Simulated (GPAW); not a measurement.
# Monolayer T-PtSe2, strain -4 %: surface electronic structure, part 2 of 2

How far below the vacuum do the levels of monolayer T-PtSe2, strain -4 % lie, and where along the normal do they sit? Spin–orbit coupling is left out of the bands unless a step names it.

GPAW 26.7.0; DFT, PBEsol, PAW datasets of GPAW, plane waves, scalar-relativistic.

So far, gap on the k-mesh (eV): step 2 (relaxation) 1.44.

### Step 3. Bands by layer

The main run: bands along the zone's path, the DOS and the planar potential.

Contents of run.py:

```python
import json
import numpy as np
from ase import Atoms
from ase.parallel import paropen
from gpaw import GPAW, PW, FermiDirac, Mixer, MixerDif, setup_paths

setup_paths.insert(0, '.')
atoms = Atoms(['Se', 'Pt', 'Se'],
              cell=[[3.57504, 0.0, 0.0], [-1.78752, 3.096075, 0.0], [0.0, 0.0, 17.531]],
              scaled_positions=[[0.333332, 0.666664, 0.578172], [-0.0, 0.0, 0.5], [0.666668, 0.333336, 0.421828]],
              pbc=(True, True, True))
params = dict(mode=PW(420),
              xc='PBEsol',
              kpts={'size': (12, 12, 1), 'gamma': True},
              occupations=FermiDirac(0.02),
              nbands=-8,
              maxiter=200,
              txt='gs.txt',
              mixer=Mixer(0.05, 8, 80))
atoms.calc = calc = GPAW(**params)
atoms.get_potential_energy()
ef = calc.get_fermi_level()
nk, ns = len(calc.get_ibz_k_points()), calc.get_number_of_spins()
out = dict(free=atoms.get_potential_energy(force_consistent=True), ef=ef, nel=calc.get_number_of_electrons(), cell=atoms.cell[:], frac=atoms.get_scaled_positions(wrap=False),
           eig=[[calc.get_eigenvalues(k, s) for k in range(nk)] for s in range(ns)], forces=atoms.get_forces(apply_constraint=False))
out['v'] = calc.get_electrostatic_potential().mean(axis=(0, 1))
out['site_potential'] = calc.get_atomic_electrostatic_potentials()
dos = calc.dos(shift_fermi_level=False)
e = ef + np.arange(-30, 12, 0.05)
out['e'], out['dos'] = e - ef, dos.raw_dos(e, width=0.12)
kpts = [[0.333333, 0.333333, 0.0], [0.316667, 0.316667, 0.0], [0.3, 0.3, 0.0], [0.283333, 0.283333, 0.0], ..., [0.35, 0.3, 0.0]]  # list cut here
bands = calc.fixed_density(kpts=kpts, symmetry='off', txt='bands.txt', convergence={'bands': -2})
out['band_e'] = [[bands.get_eigenvalues(k, s) for k in range(len(kpts))] for s in range(ns)]
bands.write('bands.gpw', mode='all')
with paropen('out.json', 'w') as f:
    json.dump(out, f, default=lambda a: a.tolist())
```

Command:

```
$ gpaw-setup -f PBEsol Se > setup.log
$ gpaw-setup -f PBEsol Pt > setup.log
$ OMP_NUM_THREADS=1 mpirun -n 2 gpaw python run.py > run.log
```

Numbers of over 12 decimals in the logs are rounded to 6 here.

What it wrote:

```text
__  _  _
 | _ |_)|_||  |
 |__||  | ||/\| - 26.7.0

units:  Angstrom and eV
cores:  2
OpenMP: True

Versions:

Paths:
        _gpaw.cpython-312-x86_64-linux-gnu.so

Git-hashes:

OMP_NUM_THREADS: 1

Environment variables:
  GPAW_CPUPY:          False
  GPAW_DEBUG:          False
  GPAW_MPI_BACKEND:    cgpaw
  GPAW_MPI_OPTIONS:    None
  GPAW_NO_C_EXTENSION: False
  GPAW_NO_GPU_MPI:     False
  GPAW_TRACE:          False
  GPAW_USE_GPUS:       False

Input parameters:
  mode=PW(ecut=420.0),
  kpts=MonkhorstPack(size=(12, 12, 1), gamma=True),
  maxiter=200,
  mixer=Pulay(name='pulay', nmaxold=8, beta=0.05, weight=80, sigma=0.015, g_ss=None),
  nbands=-8,
  occupations=Occupations(name='fermi-dirac', width=0.02, fixmagmom=False),
  xc=XC(name='PBEsol')

Diagonalizing LCAO Hamiltonian
Converting LCAO to pw mode

         Se

       Pt
            Se

Atoms  # Å, Bohr magnetons
|   | symbol |         x |        y |         z |    initial magnetic moments |
|---|--------|-----------|----------|-----------|-----------------------------|
| 0 |     Se | -0.000000 | 2.064042 | 10.135933 | ( 0.0000,  0.0000,  0.0000) |
| 1 |     Pt |  0.000000 | 0.000000 |  8.765500 | ( 0.0000,  0.0000,  0.0000) |
| 2 |     Se |  1.787520 | 1.032033 |  7.395067 | ( 0.0000,  0.0000,  0.0000) |

Unit cell  # Å
| periodic |         x |        y |         z |   lengths |     angles |
|----------|-----------|----------|-----------|-----------|------------|
|      yes |  3.575040 | 0.000000 |  0.000000 |  3.575040 |  90.000000 |
|      yes | -1.787520 | 3.096075 |  0.000000 |  3.575040 |  90.000000 |
|      yes |  0.000000 | 0.000000 | 17.531000 | 17.531000 | 120.000004 |

Number of symmetries: 4
Symmetry operations  # r_c * U_cc + t_c -> r_c
|   | kind |            matrix            |
|---|------|------------------------------|
| 0 |  E   |  1, 0, 0,  0, 1, 0,  0, 0, 1 |
| 1 |  C2  |  1, 0, 0, -1,-1, 0,  0, 0,-1 |
| 2 |  σ   | -1, 0, 0,  1, 1, 0,  0, 0, 1 |
| 3 |  i   | -1, 0, 0,  0,-1, 0,  0, 0,-1 |

BZ-sampling:
  Number of BZ points: 144
  Number of IBZ points: 43

  Monkhorst-Pack size: [12, 12, 1]
  Monkhorst-Pack shift: [0.041667, 0.041667, 0.0]

K-points  # in reciprocal-cell coordinates
|     |                                coordinates |     weight |
|-----|--------------------------------------------|------------|
|   0 | ( -0.00000000,  -0.00000000,   0.00000000) | 0.00694444 |
|   1 | ( -0.00000000,   0.08333333,   0.00000000) | 0.01388889 |
|   2 | ( -0.00000000,   0.16666667,   0.00000000) | 0.01388889 |
|   3 | ( -0.00000000,   0.25000000,   0.00000000) | 0.01388889 |
|   4 | ( -0.00000000,   0.33333333,   0.00000000) | 0.01388889 |
|   5 | ( -0.00000000,   0.41666667,   0.00000000) | 0.01388889 |
|   6 | ( -0.00000000,   0.50000000,   0.00000000) | 0.00694444 |
|   7 | (  0.08333333,  -0.00000000,   0.00000000) | 0.02777778 |
|   8 | (  0.08333333,   0.08333333,   0.00000000) | 0.02777778 |
|   9 | (  0.08333333,   0.16666667,   0.00000000) | 0.02777778 |
| ... |                                            |            |
|  42 | (  0.50000000,   0.50000000,   0.00000000) | 0.01388889 |

Plane wave coefficients: 3830
Cutoff: 420.0 eV

Spin-components: 1 (collinear spins)
Bands:           22
Projectors:      16
Spin-degeneracy: 2
Datatype:        complex128

  Storage: CPU
  Wave functions: 56_563_232 bytes (28_281_616 per core)
  Projectors: 59_134_288 bytes (29_567_144 per core)

Parallelization:
  kpt:    2
  domain: 1
  band:   1

Density:
  Valence electrons: 28.0
  Components: 1
  Grid points: [18 18 84]
  Charge: 0.0  # |e|

Potential:
  Grid points: [18 18 84]

species:
  Se:
    name:    Selenium
    Z:       34.0
    valence: 6
    core:    28
    charge:  0.0  # [|e|]
    compensation charges:
      type: gauss
      rc: 0.27  # [Å]
      lmax: 2
    cutoffs:
      filter: 1.77  # [Å]
      core: 2.67  # [Å]
    projectors
    | kind |    occ | energy [eV] | rcut [Å] |
    |------|--------|-------------|----------|
    |   4s |  2.000 |     -17.281 |    0.847 |
    |   4p |  4.000 |      -6.511 |    1.005 |
    |    s |        |       9.930 |    0.847 |
    |    p |        |      20.700 |    1.005 |
    |    d |        |       0.000 |    0.847 |

    Using partial waves for Se as LCAO basis

  Pt:
    name:    Platinum
    Z:       78.0
    valence: 16
    core:    62
    charge:  0.0  # [|e|]
    compensation charges:
      type: gauss
      rc: 0.41  # [Å]
      lmax: 2
    cutoffs:
      filter: 2.26  # [Å]
      core: 2.26  # [Å]
    projectors
    | kind |    occ | energy [eV] | rcut [Å] |
    |------|--------|-------------|----------|
    |   6s |  1.000 |      -5.666 |    1.307 |
    |   5p |  6.000 |     -56.073 |    1.371 |
    |   6p |  0.000 |      -0.783 |    1.371 |
    |   5d |  9.000 |      -6.179 |    1.307 |
    |    s |        |      21.545 |    1.307 |
    |    d |        |      21.032 |    1.307 |

    Using partial waves for Pt as LCAO basis

Reference energy: -632352.254211  # eV

eigensolver:
  PPCG
  Converge bands: occupied
  niter=2

density mixing:
  Pulay-Mixer
  Linear mixing parameters: 0.05
  Old densities: 8
  Fourier metric: weight=80, sigma=0.015

occupation numbers:
  Fermi-Dirac:
    width: 0.0200  # eV

poisson solver:
  ecut: 3360.0  # eV

xc functional:
  name: PBEsol with 2 nearest neighbor stencil

Initialization done in: 2.496 s

convergence criteria:
- Maximum [total energy] change in last 3 cyles: 0.0005 eV / valence electron
- Maximum integral of absolute [dens]ity change: 0.0001 electrons / valence electron
- Maximum integral of absolute [eigenst]ate change: 4e-08 eV^2 / valence electron
maximum number of iterations: 200

SCF iterations
|iter     |     time |      energy | eigst |  dens |
|---------|----------|-------------|-------|-------|
|iter:   1|          |  -16.958117 | +0.16 |       |
|iter:   2|          |  -16.610930 | -1.53 | -1.11 |
|iter:   3|          |  -16.068802 | -1.24 | -1.18 |
|iter:   4|          |  -15.973484 | -2.42 | -1.43 |
|iter:   5|          |  -15.955755 | -3.18 | -1.69 |
|iter:   6|          |  -15.939235 | -2.90 | -1.90 |
|iter:   7|          |  -15.938964 | -3.90 | -2.67 |
|iter:   8|          |  -15.939020c| -4.29 | -2.81 |
|iter:   9|          |  -15.939044c| -4.78 | -3.27 |
|iter:  10|          |  -15.939065c| -5.38 | -3.56 |
|iter:  11|          |  -15.939076c| -5.59 | -3.85 |
|iter:  12|          |  -15.939076c| -6.50 | -4.47c|
|iter:  13|          |  -15.939078c| -6.30 | -4.42c|
|iter:  14|          |  -15.939078c| -7.29 | -5.07c|
|iter:  15|          |  -15.939078c| -7.53c| -5.05c|

Converged in 15 steps
SCF loop duration: 35.109 s (2.341 s/step)
Energy contributions relative to reference atoms: (reference = -632352.254211)

Energy contributions:
  Kinetic:           9.822755
  Coulomb:         -10.976872
  Zero:             -0.641730
  External:          0.000000
  Xc:              -14.143231
  Entropy:          -0.000000
  Spinorbit:         0.000000
  ----------------------------
  Free energy:     -15.939078
  Extrapolated:    -15.939078

dipole moment: (-6.178633, -10.701705, 0.000133)  # |e|*Ang

Fermi level: -0.905
Eigenvalues  # (at kpt = [-0.000, -0.000, 0.000])
| band index |      eig [eV] | occ [0-2] |
|------------|---------------|-----------|
|          0 |       -54.548 |     2.000 |
|        ... |               |           |
|          6 |        -6.848 |     2.000 |
|          7 |        -6.848 |     2.000 |
|          8 |        -4.696 |     2.000 |
|          9 |        -4.696 |     2.000 |
|         10 |        -3.136 |     2.000 |
|         11 |        -2.558 |     2.000 |
|         12 |        -1.391 |     2.000 |
|         13 |        -1.391 |     2.000 |
|         14 |         1.564 |     0.000 |
|         15 |         1.564 |     0.000 |
|         16 |         3.043 |     0.000 |
|         17 |         3.708 |     0.000 |
|         18 |         4.132 |     0.000 |
|         19 |         4.138 |     0.000 |
|         20 |         5.641 |     0.000 |
|         21 |         6.097 |     0.000 |

Gap: 1.134 eV
Transition (v -> c):
  (s=0, k=1, n=13, [-0.00, 0.08, 0.00]) -> (s=0, k=25, n=14, [0.25, 0.50, 0.00])
Direct/indirect transitions are different
Direct gap: 1.526 eV
Transition at: (s=0, k=14, n=13, [0.17, -0.00, 0.00])

Forces  # eV/Ang
|       x |        y |        z |
|---------|----------|----------|
| 0.00000 | -0.00003 |  0.01689 |  # Se   0
| 0.00000 |  0.00000 |  0.00000 |  # Pt   1
| 0.00000 |  0.00003 | -0.01689 |  # Se   2

Force computation time: 0.163  # s
```

Elapsed: 84 s, on 2 MPI ranks of Intel Xeon at 2.80GHz (Skylake/Cascade Lake), shared host; 2.7 min of CPU time.

This step gave:

| Item | Value |
| --- | --- |
| free energy | -15.94 eV |
| Fermi energy | -0.9051 eV |
| gap on the k-mesh | 1.134 eV |
| ionisation potential, upper face | 5.415 eV |
| upper vacuum level less the lowest empty level (Kohn–Sham affinity) | 4.280 eV |
| ionisation potential, lower face | 5.415 eV |

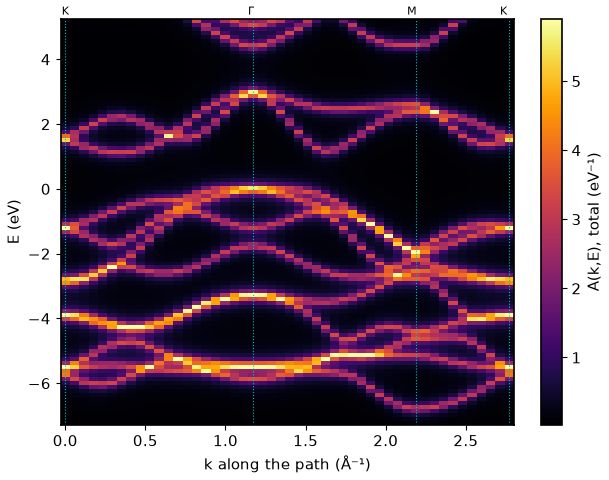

A(k,E), total over k along the path and E. Zero: valence-band maximum.

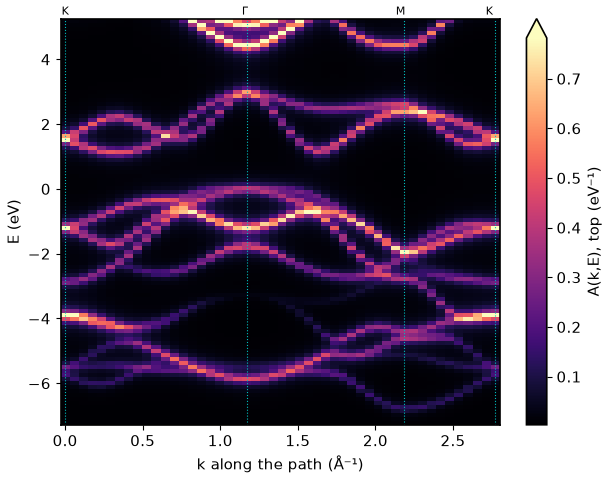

A(k,E), top over k along the path and E. Zero: valence-band maximum.

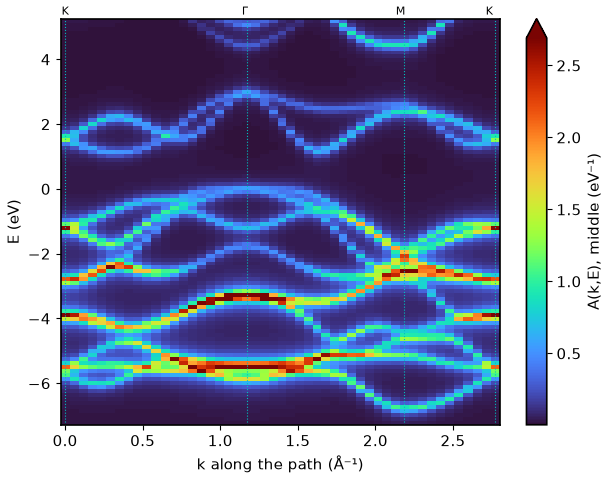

A(k,E), middle over k along the path and E. Zero: valence-band maximum.

Peaks of A(k,E) at the labelled points: for each region the eleven nearest the zero at most, each over 6 % of that point's highest, and the highest may be left out; weight and spread sum the levels within three half widths or 0.3 eV, so near peaks share levels. Peaks of the spectral function, the first 40 of 70 rows:

| point | weight on | E (eV) | A (1/eV) | weight near the peak | rms spread of levels (eV) |
| --- | --- | --- | --- | --- | --- |
| K | total | -5.74 | 4.149 | 3 | 0.116 |
| K | total | -5.52 | 6.836 | 3 | 0.116 |
| K | total | -3.92 | 6.459 | 2 | 0 |
| K | total | -2.84 | 6.017 | 2 | 0.026 |
| K | total | -1.18 | 6.36 | 2 | 0 |
| K | total | 1.56 | 6.353 | 2 | 0 |
| K | top | -5.74 | 0.177 | 0.119 | 0.118 |
| K | top | -5.52 | 0.264 | 0.119 | 0.118 |
| K | top | -3.92 | 0.943 | 0.295 | 0 |
| K | top | -2.88 | 0.313 | 0.096 | 0.01 |
| K | top | -1.18 | 0.779 | 0.246 | 0 |
| K | top | 1.56 | 1.018 | 0.321 | 0 |
| K | middle | -5.74 | 1.084 | 0.88 | 0.109 |
| K | middle | -5.52 | 2.15 | 0.88 | 0.109 |
| K | middle | -3.92 | 2.97 | 0.923 | 0 |
| K | middle | -2.82 | 2.364 | 0.746 | 0.015 |
| K | middle | -1.18 | 2.636 | 0.83 | 0 |
| K | middle | 1.56 | 1.496 | 0.47 | 0 |
| Γ | total | -5.86 | 3.575 | 1 | 0 |
| Γ | total | -5.46 | 6.573 | 2 | 0 |
| Γ | total | -3.32 | 6.364 | 2 | 0 |
| Γ | total | -1.76 | 3.306 | 1 | 0 |
| Γ | total | -1.18 | 3.335 | 1 | 0 |
| Γ | total | 0 | 6.4 | 2 | 0 |
| Γ | total | 2.94 | 6.362 | 2 | 0 |
| Γ | total | 4.42 | 3.318 | 1 | 0 |
| Γ | total | 5.1 | 3.599 | 1 | 0 |
| Γ | top | -5.86 | 0.482 | 0.15 | 0 |
| Γ | top | -5.48 | 0.118 | 0.028 | 0 |
| Γ | top | -1.76 | 0.528 | 0.16 | 0 |
| Γ | top | -1.18 | 0.78 | 0.24 | 0 |
| Γ | top | 0 | 0.459 | 0.142 | 0 |
| Γ | top | 2.94 | 0.697 | 0.218 | 0 |
| Γ | top | 4.42 | 0.96 | 0.295 | 0 |
| Γ | top | 5.1 | 0.856 | 0.251 | 0 |
| Γ | middle | -5.86 | 1.64 | 0.448 | 0 |
| Γ | middle | -5.46 | 3.584 | 1.097 | 0 |
| Γ | middle | -3.32 | 3.938 | 1.242 | 0 |
| Γ | middle | -1.76 | 0.515 | 0.15 | 0 |
| Γ | middle | -1.18 | 0.745 | 0.226 | 0 |

From the valence-band maximum. The planar mean, electrostatic potential by z:

| z (Å) | planar mean, electrostatic potential (eV) |
| --- | --- |
| 0 | 5.41 |
| 2 | 5.41 |
| 4 | 5.41 |
| 6 | 4.64 |
| 8 | -7.38 |
| 10 | -15.9 |
| 12 | 5.22 |
| 14 | 5.41 |
| 16 | 5.41 |

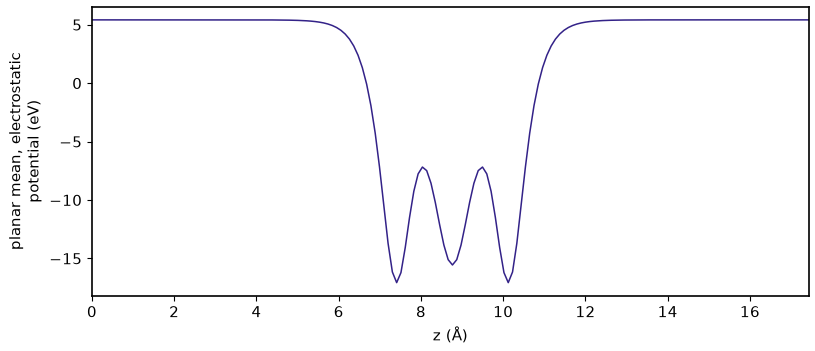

Planar mean, electrostatic potential against z.

The DOS has structure finer than the step of the table below, so its rows give means over 1 eV, whole bins alone (the curve runs from -15.8 to 6.68 eV). Peaks (eV: height): -12.7: 8.99, -5.3: 6.38, -4.1: 4.85, -2.6: 6.14, -1.4: 4.47, -0.9: 4.62, 2.2: 4.87.

Table of DOS by E, zero at the valence-band maximum; means over each step:

| E (eV) | DOS (states/eV/cell) |
| --- | --- |
| -15 | 0.0701 |
| -14 | 0.715 |
| -13 | 3.20 |
| -12 | 0.0198 |
| -11 | 0 |
| -10 | 0 |
| -9 | 0 |
| -8 | 0 |
| -7 | 0.268 |
| -6 | 2.07 |
| -5 | 3.90 |
| -4 | 2.93 |
| -3 | 2.50 |
| -2 | 2.33 |
| -1 | 2.97 |
| 0 | 1.03 |
| 1 | 0.991 |
| 2 | 2.59 |
| 3 | 0.414 |
| 4 | 0.0849 |
| 5 | 1.28 |
| 6 | 2.48 |

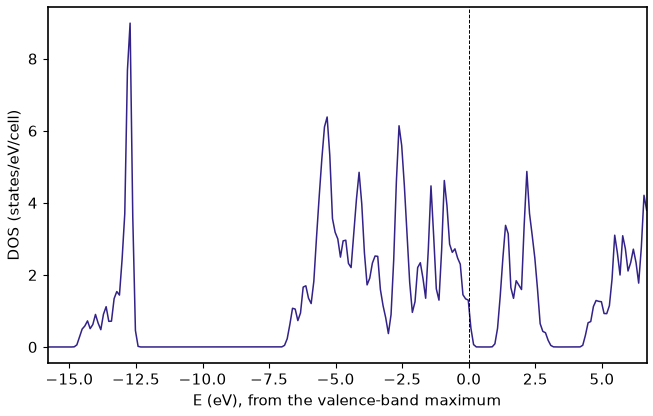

DOS, plotted against E.

Electrostatic potential energy averaged over the atom's compensation charge by atom:

| atom | electrostatic potential energy averaged over the atom's compensation charge (eV) |
| --- | --- |
| Se1 | -183 |
| Pt2 | -94 |
| Se3 | -183 |

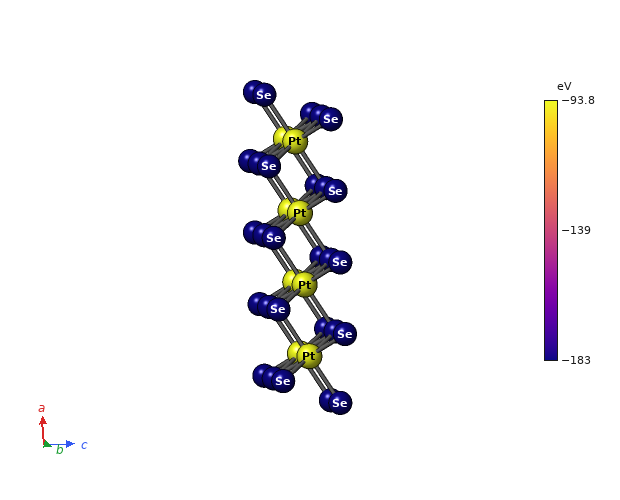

Atoms coloured by electrostatic potential energy averaged over the atom's compensation charge. 3×1×1 cells are drawn. Some periodic images of atoms are drawn too.

States with weight above 0.08 nearest the zero at K of the zone, within the window kept, -6.8 to 5.2 eV (levels that the program groups as degenerate share a row):

| E (eV) | weight, total | weight, top | weight, middle |
| --- | --- | --- | --- |
| -5.76 | 1.00 | 0.04 | 0.24 |
| -5.51 | 2.00 | 0.07 | 0.64 |
| -3.92 | 2.00 | 0.29 | 0.92 |
| -2.88 | 1.00 | 0.09 | 0.07 |
| -2.82 | 1.00 | 0.00 | 0.68 |
| -1.19 | 2.00 | 0.25 | 0.83 |
| 1.55 | 2.00 | 0.32 | 0.47 |

States with weight above 0.08 nearest the zero at Γ of the zone, within the window kept, -6.8 to 5.2 eV (levels that the program groups as degenerate share a row):

| E (eV) | weight, total | weight, top | weight, middle |
| --- | --- | --- | --- |
| -5.86 | 1.00 | 0.15 | 0.45 |
| -5.46 | 2.00 | 0.03 | 1.10 |
| -3.31 | 2.00 | 0.01 | 1.24 |
| -1.75 | 1.00 | 0.16 | 0.15 |
| -1.17 | 1.00 | 0.24 | 0.23 |
| -0.01 | 2.00 | 0.14 | 0.20 |
| 2.95 | 2.00 | 0.22 | 0.21 |
| 4.43 | 1.00 | 0.29 | 0.09 |
| 5.09 | 1.00 | 0.25 | 0.14 |

States with weight above 0.08 nearest the zero at M of the zone, within the window kept, -6.8 to 5.2 eV (levels that the program groups as degenerate share a row):

| E (eV) | weight, total | weight, top | weight, middle |
| --- | --- | --- | --- |
| -4.61 | 1.00 | 0.11 | 0.39 |
| -4.41 | 1.00 | 0.10 | 0.18 |
| -2.78 | 1.00 | 0.12 | 0.31 |
| -2.56 | 1.00 | 0.00 | 0.84 |
| -2.12 | 1.00 | 0.03 | 0.72 |
| -1.96 | 1.00 | 0.20 | 0.25 |
| -1.87 | 1.00 | 0.06 | 0.19 |
| 2.38 | 1.00 | 0.18 | 0.25 |
| 2.60 | 1.00 | 0.12 | 0.10 |
| 4.46 | 1.00 | 0.18 | 0.29 |

The largest force component on a free atom is 0.017 eV/Å, so the atoms are at rest for these settings too.

### Step 4. Summary of results

* ionisation potential: 5.41 eV
* electron affinity (Kohn–Sham): 4.28 eV

The valence top of monolayer T-PtSe2, strain -4 % lies 5.41 eV below the vacuum and the lowest empty level 4.28 eV. The gap on the path is indirect, from a point between Γ and M to a point between K and Γ. The strain counts from the parent's lattice, not from this functional's own. Spin–orbit coupling is left out, which matters for the heavy atoms here. The affinity uses the Kohn–Sham gap, which is too small, so the true affinity is lower and the true ionisation potential usually higher.

[Logs are printed without paths, hosts, clocks, repeated set-up lines and the standing remarks that a program may print on its own settings, such as how far it seeks lower states.]

[Hosts, paths, dates, database ids (printed as entryN), source tags and the programs' standing remarks are cut or masked in the printed files.]

[Maps of the electrostatic potential energy from the unnamed code leave out the sawtooth potential of an applied field or a dipole correction, so their vacuum need not be flat; work functions include it.]
